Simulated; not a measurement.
**Single-point calculation of C2H3BN (charge −1)**

System: C2H3BN, charge −1.
Method: RKS wB97M-V/def2-TZVPPD.

The geometry is a minimum found at another level. The geometry comes from this level: PBE0-D4/def2-TZVPD.

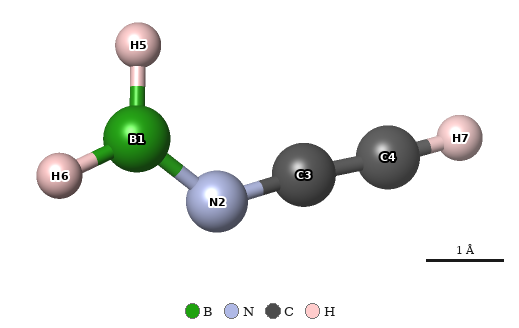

*The structure as given in the input (ball-and-stick view, seen at a tilt; atoms are numbered from 1 in the order of the input).*

Bond lengths as drawn: B–H 1.22 to 1.23 Å, B–N 1.38 Å, C–C 1.23 Å, C–H 1.06 Å and C–N 1.30 Å.

Input:
```yaml
crystal:
  periodic: [false, false, false]
  atoms:
    - {symbol: B, position_ang: [-0.981245, 1.140214, 0.134557]}
    - {symbol: N, position_ang: [-0.666705, -0.162872, 0.443467]}
    - {symbol: C, position_ang: [0.388081, -0.826901, 0.087945]}
    - {symbol: C, position_ang: [1.346560, -1.536724, -0.195138]}
    - {symbol: H, position_ang: [-0.264064, 1.862854, -0.548006]}
    - {symbol: H, position_ang: [-2.021369, 1.628490, 0.547639]}
    - {symbol: H, position_ang: [2.198743, -2.105071, -0.470464]}
basis:
  gaussian: {orbitals: "def2-TZVPPD.json"}
total_charge: -1
hamiltonian: {xc: {name: wB97M-V}}
```

Run as:
```bash
dft run in.yaml --threads 2 --pin off --events-out ev --progress --plain --max-ram 4352MiB
```

Output:
```
Functional definition: wB97M-V
  name "wB97M-V"
  cite "Mardirossian & Head-Gordon, J. Chem. Phys. 144, 214110 (2016) doi:10.1063/1.4952647"
  cite "Becke, J. Chem. Phys. 107, 8554 (1997) doi:10.1063/1.475007"
  cite "Vydrov & Van Voorhis, J. Chem. Phys. 133, 244103 (2010) doi:10.1063/1.3521275"
  # Of w^i u^j: cxij and so on, Table III.
  parameter omega = 0.3/bohr
  parameter cx = 0.15
  parameter cx01 = 1.007
  parameter cx10 = 0.259
  parameter css00 = 0.443
  parameter css04 = -1.437
  parameter css10 = -4.535
  parameter css20 = -3.390
  parameter css43 = 4.278
  parameter cos00 = 1.000
  parameter cos10 = 1.358
  parameter cos20 = 2.924
  parameter cos21 = -8.812
  parameter cos60 = -1.390
  parameter cos61 = 9.142
  parameter b = 6.0
  parameter c = 0.01
  gx(w, u) = 1 - cx + cx01*u + cx10*w
  gss(w, u) = css00 + css04*u^4 + css10*w + css20*w^2 + css43*w^4*u^3
  gos(w, u) = cos00 + cos10*w + (cos20 + cos21*u)*w^2 + (cos60 + cos61*u)*w^6
  exchange = spin_sum(e_x_unif_sr(omega)*gx(b97_w, b97_u_x)) + cx*exact_x_sr(omega) + exact_x_lr(omega)
  correlation = spin_sum(e_c_pw_mod_same_spin*gss(b97_w, b97_u_same))
      + integral(e_c_pw_mod_opposite_spin*gos(b97_w_opposite, b97_u_opposite)) + vv10(b, c)
869 factors; their error is unknown
270 factors; integrals over basis functions are off by at most 2.8e-5 eV
mean field evaluation 1: about -4286.3038 eV, gradient 2.9e1 eV
mean field evaluation 2: about -4287.0002 eV, gradient 2.5e1 eV
mean field evaluation 4: about -4288.2493 eV, gradient 2.1e0 eV
mean field evaluation 8: about -4288.2675 eV, gradient 6.2e-2 eV
mean field evaluation 16: about -4288.2643 eV, gradient 1.0e-4 eV
mean field -4288.26427021 eV, -157.5908052403 hartree, gradient 2.8e-5 eV, S^2 0.000000; 0 other end points of the search recorded, 0 dependent functions left out
reference -4288.26433476 eV, -157.5908076126 hartree; 14, 14 occupied and 185, 185 virtual orbitals, 869 factors
Total energy: -4288.26433476 eV, -157.5908076126 hartree
```

Key numbers:

- outcome: converged
- total energy: −4288.2643 eV
- SCF solution under orbital rotations: stable
- hardware: 2 threads of Arm Neoverse V1, 23 GiB of memory available, shared host
- wall time: 11 s (CPU time 20 s)
- peak memory: 0.41 GiB
